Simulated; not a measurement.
# C6H18ClN3Si: a spread of methods and bases

Aim: run C6H18ClN3Si under a spread of inputs, and see what each costs and gives.

Method: the settings change from run to run; program: unnamed code, Gaussian basis.

### 1 The relaxed structure

The structure was relaxed beforehand with PBE0-D4 in a triple-zeta def2 set.

SMILES `CN(C)[Si](Cl)(N(C)C)N(C)C`, 29 atoms, charge 0, spin multiplicity 1.

Atoms are counted from 1 here; the program's logs count them from 0.

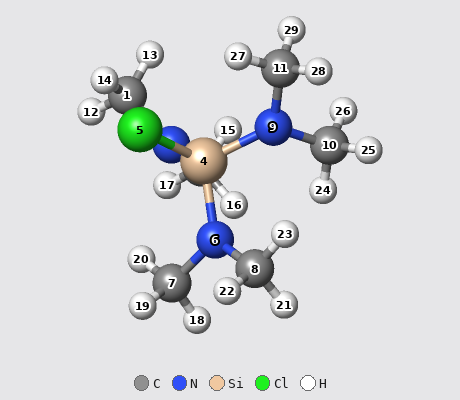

The structure; carbon grey, nitrogen blue, silicon light orange, chlorine green, hydrogen white; atoms are numbered from 1 in the order of the file.

### 2 BLYP/6-31++G**

Set apart from the defaults: atoms shaken by 0.03 Å, density fitting with def2-universal-jkfit.

Input file in.yaml:

```yaml
crystal:
  periodic: [false, false, false]
  atoms:
    - {symbol: C, position_ang: [-0.382179, -0.174288, -2.927155]}
    - {symbol: N, position_ang: [-0.642500, 0.180630, -1.505559]}
    - {symbol: C, position_ang: [-2.079551, -0.051819, -1.134453]}
    - {symbol: Si, position_ang: [0.571764, 0.128719, -0.325845]}
    - {symbol: Cl, position_ang: [2.326912, 0.751790, -1.262903]}
    - {symbol: N, position_ang: [0.081272, 1.342403, 0.862311]}
    - {symbol: C, position_ang: [-0.657201, 2.585659, 0.486984]}
    - {symbol: C, position_ang: [0.615694, 1.430398, 2.165666]}
    - {symbol: N, position_ang: [0.928778, -1.256660, 0.595528]}
    - {symbol: C, position_ang: [-0.020692, -1.731541, 1.471440]}
    - {symbol: C, position_ang: [1.863108, -2.163609, 0.207066]}
    - {symbol: H, position_ang: [-1.056178, 0.485295, -3.531584]}
    - {symbol: H, position_ang: [-0.701821, -1.172261, -3.186242]}
    - {symbol: H, position_ang: [0.604329, 0.077487, -3.118477]}
    - {symbol: H, position_ang: [-2.385393, -1.093179, -1.294241]}
    - {symbol: H, position_ang: [-2.190156, 0.222773, -0.053037]}
    - {symbol: H, position_ang: [-2.703577, 0.606511, -1.654872]}
    - {symbol: H, position_ang: [-1.471390, 2.704185, 1.148102]}
    - {symbol: H, position_ang: [0.102895, 3.402333, 0.524034]}
    - {symbol: H, position_ang: [-0.986260, 2.423947, -0.468925]}
    - {symbol: H, position_ang: [-0.113364, 1.585304, 2.910051]}
    - {symbol: H, position_ang: [1.320413, 2.280511, 2.206738]}
    - {symbol: H, position_ang: [1.169060, 0.512619, 2.404576]}
    - {symbol: H, position_ang: [-0.804526, -1.058643, 1.749858]}
    - {symbol: H, position_ang: [0.433431, -2.049445, 2.399924]}
    - {symbol: H, position_ang: [-0.540505, -2.641023, 1.094758]}
    - {symbol: H, position_ang: [2.668477, -1.749059, -0.431093]}
    - {symbol: H, position_ang: [2.453692, -2.589129, 1.071560]}
    - {symbol: H, position_ang: [1.494981, -3.077906, -0.234612]}
basis:
  gaussian: {orbitals: "6-31++G**", fitting: {mean_field: def2-universal-jkfit}}
hamiltonian: {xc: {name: BLYP}}
output: {forces: true}
```

On the command line:

```console
> dft run in.yaml --threads 11 --pin off --events-out ev --progress --plain --max-ram 120832MiB --backend cuda --devices 0, --max-vram 75GiB
```

Log, cut to the lines that bear on the results:

```text
Functional definition: BLYP
  name "BLYP"
  cite "Becke, Phys. Rev. A 38, 3098 (1988) doi:10.1103/PhysRevA.38.3098"
  cite "Lee, Yang & Parr, Phys. Rev. B 37, 785 (1988) doi:10.1103/PhysRevB.37.785"
[...]
1261 factors; integrals over basis functions are off by at most 2.2e-1 eV
[...]
mean field -31381.42682044 eV, -1153.2461645562 hartree, gradient 5.5e-5 eV, S^2 0.000000; 0 other end points of the search recorded, 0 dependent functions left out
[...]
reference -31381.42749882 eV, -1153.2461894861 hartree; 53, 53 occupied and 272, 272 virtual orbitals, 1261 factors
Total energy: -31381.42749882 eV, -1153.2461894861 hartree
Atom 0 at    -0.382179    -0.174288    -2.927155 Å, force    -2.908791     1.392907     0.727129 eV/Å
Atom 1 at    -0.642500     0.180630    -1.505559 Å, force    -1.422185    -0.795497    -1.208708 eV/Å
Atom 2 at    -2.079551    -0.051819    -1.134453 Å, force     1.910134    -0.418434     2.002425 eV/Å
Atom 3 at     0.571764     0.128719    -0.325845 Å, force    -0.277811     2.298587     1.429323 eV/Å
Atom 4 at     2.326912     0.751790    -1.262903 Å, force     0.666168     0.056192    -0.411429 eV/Å
Atom 5 at     0.081272     1.342403     0.862311 Å, force    -1.138155    -0.604385    -1.705815 eV/Å
Atom 6 at    -0.657201     2.585659     0.486984 Å, force     3.100669    -0.830329     1.310929 eV/Å
[...]
Atom 13 at     0.604329     0.077487    -3.118477 Å, force     2.177154     0.096514    -0.922038 eV/Å
Atom 14 at    -2.385393    -1.093179    -1.294241 Å, force    -0.126760    -0.228606    -0.035653 eV/Å
Atom 15 at    -2.190156     0.222773    -0.053037 Å, force    -0.080844    -0.412249    -0.528371 eV/Å
Atom 16 at    -2.703577     0.606511    -1.654872 Å, force    -1.237447     1.194302    -1.342259 eV/Å
Atom 17 at    -1.471390     2.704185     1.148102 Å, force    -1.220766     0.637906     1.108787 eV/Å
Atom 18 at     0.102895     3.402333     0.524034 Å, force    -0.684916     0.256275     0.015620 eV/Å
Atom 19 at    -0.986260     2.423947    -0.468925 Å, force    -1.083163     0.093647    -2.801340 eV/Å
Atom 20 at    -0.113364     1.585304     2.910051 Å, force    -1.432027     0.271171     1.352929 eV/Å
Atom 21 at     1.320413     2.280511     2.206738 Å, force     0.304323     0.163162     0.357894 eV/Å
Atom 22 at     1.169060     0.512619     2.404576 Å, force     0.135302     0.042548     0.206204 eV/Å
Atom 23 at    -0.804526    -1.058643     1.749858 Å, force    -0.557348     0.962937     0.028024 eV/Å
Atom 24 at     0.433431    -2.049445     2.399924 Å, force     0.455159    -0.313490     0.926136 eV/Å
Atom 25 at    -0.540505    -2.641023     1.094758 Å, force    -0.062019    -0.141575    -0.136822 eV/Å
Atom 26 at     2.668477    -1.749059    -0.431093 Å, force    -0.435259    -0.032115    -0.075947 eV/Å
Atom 27 at     2.453692    -2.589129     1.071560 Å, force    -0.227060     0.334204     0.066352 eV/Å
Atom 28 at     1.494981    -3.077906    -0.234612 Å, force    -0.677972    -0.730961    -0.841782 eV/Å
Dipole moment:    -0.497778    -0.217589     0.054702 e Å
```

Wall time 1.6 s (1 × H100 with 11 threads of AMD EPYC 7R13, shared host); peak host memory 0.84 GiB.

Largest force 4.921 eV/Å, dipole 2.62 D.

### 3 CAM-B3LYP/aug-cc-pVTZ

This run has charge -1, multiplicity 2.

Input file in.yaml:

```yaml
crystal:
  periodic: [false, false, false]
  atoms:
    - {symbol: C, position_ang: [-0.425985, -0.130115, -2.906499]}
    - {symbol: N, position_ang: [-0.651656, 0.139512, -1.508328]}
    - {symbol: C, position_ang: [-2.030658, -0.059420, -1.123559]}
    - {symbol: Si, position_ang: [0.555113, 0.192602, -0.292904]}
    - {symbol: Cl, position_ang: [2.309840, 0.720124, -1.271425]}
    - {symbol: N, position_ang: [0.055415, 1.352419, 0.852184]}
    - {symbol: C, position_ang: [-0.636899, 2.560640, 0.470654]}
    - {symbol: C, position_ang: [0.652318, 1.443517, 2.163734]}
    - {symbol: N, position_ang: [0.923381, -1.237825, 0.575933]}
    - {symbol: C, position_ang: [-0.052852, -1.777875, 1.494907]}
    - {symbol: C, position_ang: [1.930025, -2.203916, 0.212498]}
    - {symbol: H, position_ang: [-1.054465, 0.521338, -3.527705]}
    - {symbol: H, position_ang: [-0.670688, -1.169662, -3.169998]}
    - {symbol: H, position_ang: [0.613340, 0.053143, -3.174104]}
    - {symbol: H, position_ang: [-2.362250, -1.093734, -1.295851]}
    - {symbol: H, position_ang: [-2.175777, 0.170328, -0.066556]}
    - {symbol: H, position_ang: [-2.693403, 0.597963, -1.701887]}
    - {symbol: H, position_ang: [-1.474826, 2.761984, 1.150866]}
    - {symbol: H, position_ang: [0.030063, 3.433398, 0.500993]}
    - {symbol: H, position_ang: [-1.029558, 2.471789, -0.541892]}
    - {symbol: H, position_ang: [-0.117004, 1.585249, 2.934071]}
    - {symbol: H, position_ang: [1.347566, 2.291750, 2.231386]}
    - {symbol: H, position_ang: [1.206790, 0.534346, 2.394661]}
    - {symbol: H, position_ang: [-0.790538, -1.020904, 1.766521]}
    - {symbol: H, position_ang: [0.431853, -2.118631, 2.419461]}
    - {symbol: H, position_ang: [-0.588934, -2.638477, 1.068930]}
    - {symbol: H, position_ang: [2.666185, -1.763667, -0.458105]}
    - {symbol: H, position_ang: [2.458353, -2.560131, 1.106488]}
    - {symbol: H, position_ang: [1.495654, -3.084146, -0.283975]}
basis:
  gaussian: {orbitals: aug-cc-pVTZ}
total_charge: -1
magnetization: {spin_polarized: true, initial_magnetization: 1}
hamiltonian: {xc: {name: CAM-B3LYP}}
output: {forces: true}
```

Launched as before.

Log, cut to the lines that bear on the results:

```text
Functional definition: CAM-B3LYP
  name "CAM-B3LYP"
  cite "Yanai, Tew & Handy, Chem. Phys. Lett. 393, 51 (2004) doi:10.1016/j.cplett.2004.06.011"
  cite "Iikura, Tsuneda, Yanai & Hirao, J. Chem. Phys. 115, 3540 (2001) doi:10.1063/1.1383587"
  cite "Becke, Phys. Rev. A 38, 3098 (1988) doi:10.1103/PhysRevA.38.3098"
  cite "Lee, Yang & Parr, Phys. Rev. B 37, 785 (1988) doi:10.1103/PhysRevB.37.785"
  cite "Vosko, Wilk & Nusair, Can. J. Phys. 58, 1200 (1980) doi:10.1139/p80-159"
[...]
  # Exact exchange under (alpha + beta erf(omega r))/r, Becke's under what is left of 1/r.
[...]
3657 factors; their error is unknown
1420 factors; integrals over basis functions are off by at most 2.3e-5 eV
[...]
mean field -31388.53869879 eV, -1153.5075212650 hartree, gradient 1.8e-6 eV, S^2 0.750043; 9 other end points of the search recorded, 0 dependent functions left out
[...]
Atom 19 at    -1.029558     2.471789    -0.541892 Å, force     0.005709     0.028876     0.106895 eV/Å
Atom 20 at    -0.117004     1.585249     2.934071 Å, force     0.080949    -0.016967    -0.062944 eV/Å
Atom 21 at     1.347566     2.291750     2.231386 Å, force    -0.037276    -0.033450    -0.004331 eV/Å
Atom 22 at     1.206790     0.534346     2.394661 Å, force    -0.063888     0.088885     0.015071 eV/Å
Atom 23 at    -0.790538    -1.020904     1.766521 Å, force     0.043739    -0.117886     0.006376 eV/Å
Atom 24 at     0.431853    -2.118631     2.419461 Å, force    -0.049328     0.023768    -0.057417 eV/Å
Atom 25 at    -0.588934    -2.638477     1.068930 Å, force     0.038278     0.080561     0.049127 eV/Å
Atom 26 at     2.666185    -1.763667    -0.458105 Å, force    -0.054788    -0.058725     0.057183 eV/Å
Atom 27 at     2.458353    -2.560131     1.106488 Å, force    -0.041397     0.008973    -0.058611 eV/Å
Atom 28 at     1.495654    -3.084146    -0.283975 Å, force     0.033133     0.057364     0.049669 eV/Å
Dipole moment:     1.473515     0.411629    -0.843326 e Å
```

Wall time 31 s (1 × H100 with 11 threads of AMD EPYC 7R13, shared host); peak host memory 2.3 GiB.

Largest force 0.469 eV/Å, ⟨S²⟩ 0.750.

### 4 B3LYP/cc-pVTZ

This run has atoms shaken by 0.03 Å, a grid of angular degree 23, D4 dispersion.

Input file in.yaml:

```yaml
crystal:
  periodic: [false, false, false]
  atoms:
    - {symbol: C, position_ang: [-0.450942, -0.074701, -2.918831]}
    - {symbol: N, position_ang: [-0.623389, 0.061355, -1.524588]}
    - {symbol: C, position_ang: [-2.068537, -0.038647, -1.140315]}
    - {symbol: Si, position_ang: [0.589253, 0.176820, -0.332512]}
    - {symbol: Cl, position_ang: [2.235064, 0.740512, -1.273084]}
    - {symbol: N, position_ang: [0.091772, 1.311236, 0.823759]}
    - {symbol: C, position_ang: [-0.645147, 2.562244, 0.483539]}
    - {symbol: C, position_ang: [0.666023, 1.429627, 2.213067]}
    - {symbol: N, position_ang: [0.886631, -1.201632, 0.655656]}
    - {symbol: C, position_ang: [-0.057137, -1.785146, 1.511926]}
    - {symbol: C, position_ang: [1.947797, -2.251836, 0.248064]}
    - {symbol: H, position_ang: [-1.081773, 0.578049, -3.550497]}
    - {symbol: H, position_ang: [-0.666001, -1.195029, -3.174833]}
    - {symbol: H, position_ang: [0.632052, 0.052571, -3.204866]}
    - {symbol: H, position_ang: [-2.434340, -1.099304, -1.309048]}
    - {symbol: H, position_ang: [-2.190413, 0.192059, -0.097378]}
    - {symbol: H, position_ang: [-2.695381, 0.628768, -1.697044]}
    - {symbol: H, position_ang: [-1.525871, 2.786918, 1.155344]}
    - {symbol: H, position_ang: [0.024926, 3.439858, 0.446218]}
    - {symbol: H, position_ang: [-1.040506, 2.409334, -0.562729]}
    - {symbol: H, position_ang: [-0.091344, 1.578278, 2.941315]}
    - {symbol: H, position_ang: [1.364570, 2.298673, 2.227377]}
    - {symbol: H, position_ang: [1.209547, 0.569840, 2.362528]}
    - {symbol: H, position_ang: [-0.782642, -1.021954, 1.751108]}
    - {symbol: H, position_ang: [0.442322, -2.130383, 2.376522]}
    - {symbol: H, position_ang: [-0.546028, -2.654636, 1.077591]}
    - {symbol: H, position_ang: [2.587490, -1.780336, -0.472209]}
    - {symbol: H, position_ang: [2.548078, -2.561654, 1.067006]}
    - {symbol: H, position_ang: [1.456867, -3.064448, -0.274058]}
basis:
  gaussian: {orbitals: cc-pVTZ, final_grid: {core_spheres: 8, valence_spheres: 7, degree: 23}}
hamiltonian: {xc: {name: B3LYP}, dispersion: d4}
```

The command is unchanged.

Log, cut to the lines that bear on the results:

```text
Functional definition: B3LYP
  name "B3LYP"
  cite "Stephens, Devlin, Chabalowski & Frisch, J. Phys. Chem. 98, 11623 (1994) doi:10.1021/j100096a001"
  cite "Becke, Phys. Rev. A 38, 3098 (1988) doi:10.1103/PhysRevA.38.3098"
  cite "Lee, Yang & Parr, Phys. Rev. B 37, 785 (1988) doi:10.1103/PhysRevB.37.785"
  cite "Vosko, Wilk & Nusair, Can. J. Phys. 58, 1200 (1980) doi:10.1139/p80-159"
[...]
3161 factors; their error is unknown
[...]
mean field -31394.17239780 eV, -1153.7145558849 hartree, gradient 6.8e-5 eV, S^2 0.000000; 0 other end points of the search recorded, 0 dependent functions left out
reference -31394.17270982 eV, -1153.7145673512 hartree; 53, 53 occupied and 537, 537 virtual orbitals, 3161 factors
Total energy: -31395.65783385 eV, -1153.7691446530 hartree
```

It took 1.9 s on 1 × H100 with 11 threads of AMD EPYC 7R13, shared host; peak host memory 1.2 GiB.

### 5 r2SCAN0/def2-SVP

This run has charge -1, multiplicity 2, coordinates scaled by 1.12, a grid of angular degree 47, D3(BJ) dispersion, the search for lower states set to full.

Input file in.yaml:

```yaml
crystal:
  periodic: [false, false, false]
  atoms:
    - {symbol: C, position_ang: [-0.477103, -0.145729, -3.255278]}
    - {symbol: N, position_ang: [-0.729855, 0.156253, -1.689328]}
    - {symbol: C, position_ang: [-2.274337, -0.066550, -1.258387]}
    - {symbol: Si, position_ang: [0.621726, 0.215714, -0.328052]}
    - {symbol: Cl, position_ang: [2.587021, 0.806539, -1.423996]}
    - {symbol: N, position_ang: [0.062065, 1.514709, 0.954446]}
    - {symbol: C, position_ang: [-0.713327, 2.867917, 0.527133]}
    - {symbol: C, position_ang: [0.730596, 1.616739, 2.423382]}
    - {symbol: N, position_ang: [1.034186, -1.386365, 0.645045]}
    - {symbol: C, position_ang: [-0.059194, -1.991220, 1.674296]}
    - {symbol: C, position_ang: [2.161628, -2.468386, 0.237998]}
    - {symbol: H, position_ang: [-1.181001, 0.583898, -3.951030]}
    - {symbol: H, position_ang: [-0.751171, -1.310021, -3.550398]}
    - {symbol: H, position_ang: [0.686941, 0.059521, -3.554997]}
    - {symbol: H, position_ang: [-2.645720, -1.224982, -1.451354]}
    - {symbol: H, position_ang: [-2.436870, 0.190767, -0.074543]}
    - {symbol: H, position_ang: [-3.016612, 0.669719, -1.906114]}
    - {symbol: H, position_ang: [-1.651805, 3.093423, 1.288970]}
    - {symbol: H, position_ang: [0.033671, 3.845406, 0.561112]}
    - {symbol: H, position_ang: [-1.153104, 2.768403, -0.606919]}
    - {symbol: H, position_ang: [-0.131045, 1.775479, 3.286160]}
    - {symbol: H, position_ang: [1.509274, 2.566760, 2.499152]}
    - {symbol: H, position_ang: [1.351605, 0.598468, 2.682021]}
    - {symbol: H, position_ang: [-0.885403, -1.143412, 1.978503]}
    - {symbol: H, position_ang: [0.483676, -2.372867, 2.709796]}
    - {symbol: H, position_ang: [-0.659606, -2.955094, 1.197202]}
    - {symbol: H, position_ang: [2.986127, -1.975307, -0.513078]}
    - {symbol: H, position_ang: [2.753355, -2.867347, 1.239267]}
    - {symbol: H, position_ang: [1.675132, -3.454244, -0.318052]}
basis:
  gaussian: {orbitals: def2-SVP, final_grid: {core_spheres: 20, valence_spheres: 16, degree: 47}}
total_charge: -1
magnetization: {spin_polarized: true, initial_magnetization: 1}
hamiltonian: {xc: {name: r2SCAN0}, dispersion: d3bj}
scf: {lower_state_search: full}
```

On the command line:

```console
> dft run in.yaml --threads 11 --pin off --events-out ev --progress --plain --max-ram 120832MiB --backend cpu
```

Log, cut to the lines that bear on the results:

```text
Warning: the engine holds no damping parameters fitted to this dispersion correction and functional, so the run takes those fitted to r2scan0 beside the three-body term, which d3bj leaves out (hamiltonian.dispersion, under Limitations)
Functional definition: r2SCAN0
  name "r2SCAN0"
  cite "Bursch, Neugebauer, Ehlert & Grimme, J. Chem. Phys. 156, 134105 (2022) doi:10.1063/5.0086040"
  cite "Furness, Kaplan, Ning, Perdew & Sun, J. Phys. Chem. Lett. 11, 8208 (2020) doi:10.1021/acs.jpclett.0c02405"
  cite "Furness, Kaplan, Ning, Perdew & Sun, J. Phys. Chem. Lett. 11, 9248 (2020) doi:10.1021/acs.jpclett.0c03077"
  parent r2scan
[...]
2590 factors; integrals over basis functions are off by at most 1.2e-3 eV
[...]
mean field -31355.85041688 eV, -1152.3062490616 hartree, gradient 5.2e-5 eV, S^2 0.754990; 4 other end points of the search recorded, 0 dependent functions left out
reference -31355.85043101 eV, -1152.3062495807 hartree; 54, 53 occupied and 198, 199 virtual orbitals, 2590 factors
Total energy: -31356.15508916 eV, -1152.3174455614 hartree
```

It took 23 s on 11 threads of AMD EPYC 7R13, shared host; peak memory 1.8 GiB.

⟨S²⟩ 0.755.

### 6 B2GP-PLYP/def2-SVP

Set apart from the defaults: unrestricted orbitals, atoms shaken by 0.08 Å, high accuracy, the search for lower states set to light.

Input file in.yaml:

```yaml
crystal:
  periodic: [false, false, false]
  atoms:
    - {symbol: C, position_ang: [-0.300465, -0.099620, -3.016409]}
    - {symbol: N, position_ang: [-0.652222, 0.098990, -1.524281]}
    - {symbol: C, position_ang: [-2.035423, -0.114044, -1.152794]}
    - {symbol: Si, position_ang: [0.384445, 0.338770, -0.228642]}
    - {symbol: Cl, position_ang: [2.339822, 0.682097, -1.366094]}
    - {symbol: N, position_ang: [0.243011, 1.435835, 0.738622]}
    - {symbol: C, position_ang: [-0.677485, 2.498087, 0.505870]}
    - {symbol: C, position_ang: [0.712375, 1.268173, 2.105611]}
    - {symbol: N, position_ang: [0.893001, -1.316134, 0.698358]}
    - {symbol: C, position_ang: [-0.023274, -1.788267, 1.702347]}
    - {symbol: C, position_ang: [1.868138, -2.344825, 0.093628]}
    - {symbol: H, position_ang: [-0.997825, 0.508194, -3.486155]}
    - {symbol: H, position_ang: [-0.537203, -1.272599, -3.119079]}
    - {symbol: H, position_ang: [0.653886, -0.014077, -3.242968]}
    - {symbol: H, position_ang: [-2.259133, -1.074160, -1.209910]}
    - {symbol: H, position_ang: [-2.196830, 0.119410, -0.258078]}
    - {symbol: H, position_ang: [-2.597703, 0.537831, -1.732029]}
    - {symbol: H, position_ang: [-1.487917, 2.721386, 1.164582]}
    - {symbol: H, position_ang: [0.018550, 3.343413, 0.438765]}
    - {symbol: H, position_ang: [-0.997454, 2.533887, -0.514799]}
    - {symbol: H, position_ang: [-0.013641, 1.613644, 3.163188]}
    - {symbol: H, position_ang: [1.429493, 2.152327, 2.325000]}
    - {symbol: H, position_ang: [1.231674, 0.633357, 2.457873]}
    - {symbol: H, position_ang: [-0.790123, -1.014671, 1.729057]}
    - {symbol: H, position_ang: [0.291577, -2.128121, 2.296257]}
    - {symbol: H, position_ang: [-0.513873, -2.591971, 1.207017]}
    - {symbol: H, position_ang: [2.699812, -1.719550, -0.378980]}
    - {symbol: H, position_ang: [2.585500, -2.595565, 1.058751]}
    - {symbol: H, position_ang: [1.397999, -3.146905, -0.258161]}
basis:
  gaussian: {orbitals: def2-SVP}
magnetization: {spin_polarized: true, initial_magnetization: 0}
hamiltonian: {xc: {name: B2GP-PLYP}}
accuracy: high
scf: {lower_state_search: light}
```

Launched as before.

Log, cut to the lines that bear on the results:

```text
Functional definition: B2GP-PLYP
  name "B2GP-PLYP"
  cite "Karton, Tarnopolsky, Lamère, Schatz & Martin, J. Phys. Chem. A 112, 12868 (2008) doi:10.1021/jp801805p"
  cite "Becke, Phys. Rev. A 38, 3098 (1988) doi:10.1103/PhysRevA.38.3098"
  cite "Lee, Yang & Parr, Phys. Rev. B 37, 785 (1988) doi:10.1103/PhysRevB.37.785"
[...]
6333 factors; integrals over basis functions are off by at most 5.7e-8 eV
[...]
mean field -31318.53718063 eV, -1150.9350129211 hartree, gradient 5.0e-8 eV, S^2 0.000000; 0 other end points of the search recorded, 0 dependent functions left out
19 core orbitals not correlated: weight in the atoms' cores, before any rotation towards them, 1.000 or more for the frozen orbitals, at most 0.000 for the correlated occupied ones
reference -31318.53721159 eV, -1150.9350140588 hartree; 34, 34 occupied and 199, 199 virtual orbitals, 6333 factors
second order -50.26582643 eV of doubles, -0.00000000 eV of singles
Total energy: -31336.63290910 eV, -1151.6000186767 hartree
```

Run time: 19 s. Hardware: 11 threads of AMD EPYC 7R13, shared host; peak memory 3.6 GiB.

⟨S²⟩ 0.000.

(Continued in part 2 of 2.)
